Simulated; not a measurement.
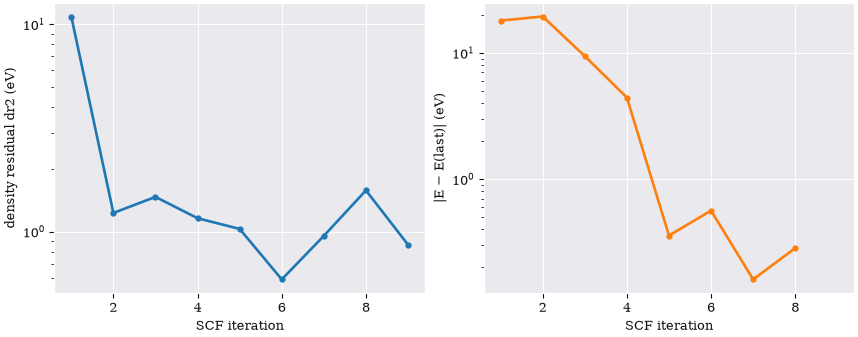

The plot shows the SCF iterations of a calculation: density residual dr2, distance of the Harris–Foulkes energy from its last value. dr2 is the charge part; the magnetisation has a residual of its own.

Program: an electronic-structure code.

```
crystal:
  lattice:
    - [-1.9328676711, 3.3478250107, 0.0]
    - [0.0, 0.0, 4.9060275604]
    - [5.7986030134, 3.3478250107, 0.0]
  atoms:
    - { symbol: Si, position: [0.5, 0.75, 0.1666666667] }
    - { symbol: Si, position: [1.0, 0.75, 0.6666666667] }
    - { symbol: Si, position: [0.0, 0.25, 0.3333333333] }
    - { symbol: Si, position: [0.5, 0.25, 0.8333333333] }
    - { symbol: Ni, position: [0.5, 0.0, 0.5], spin: 2.0 }
    - { symbol: Ni, position: [0.0, 0.0, 0.0], spin: 2.0 }
    - { symbol: Co, position: [0.5, 0.5, 0.5], spin: 3.0 }
    - { symbol: Ni, position: [0.0, 0.5, 0.0], spin: 2.0 }
    - { symbol: Ni, position: [0.5, 0.25, 0.1666666667], spin: 2.0 }
    - { symbol: Ni, position: [1.0, 0.25, 0.6666666667], spin: 2.0 }
    - { symbol: Ni, position: [0.0, 0.75, 0.3333333333], spin: 2.0 }
    - { symbol: Ni, position: [0.5, 0.75, 0.8333333333], spin: 2.0 }
basis:
  ecutwfc: 420
kpoints:
  mp_grid: { grid: [10, 8, 6] }
hamiltonian:
  xc: pbesol
scf:
  occupations: { method: gaussian, width: 0.1 }
output:
  forces: true
  stress: true
  eigenvalues: true
  populations: true
magnetization:
  spin_polarized: true
relax:
  adjacent_minimum: "off"
  f_tol: 0.015
  max_steps: 60
  cell: { stress_tol: 0.15 }
```

Run as:
```bash
dft run input.yaml --threads 2 --pin off --max-ram 5120MiB --backend cpu --events-out ev --progress --plain --runs-dir out
```

### How did this run end?

It did not finish: the time limit cut it off after 9 iterations. The residual stalls around 1 from about step 2 on. From the first spectrum the program read the system as a metal and chose the Kerker preconditioner.

### What is the residual at the start and at the end?

It starts near 11 and ends near 0.9 eV.

Timing: the PBEsol cell relaxation behind this (12 atoms in its input) was stopped at its time limit after 5.1 min of wall time on 2 threads of Intel Xeon at 2.5 GHz (Skylake/Cascade Lake), with a peak memory of 2.7 GiB. The host was shared, so the time is rough. The program was a development build.
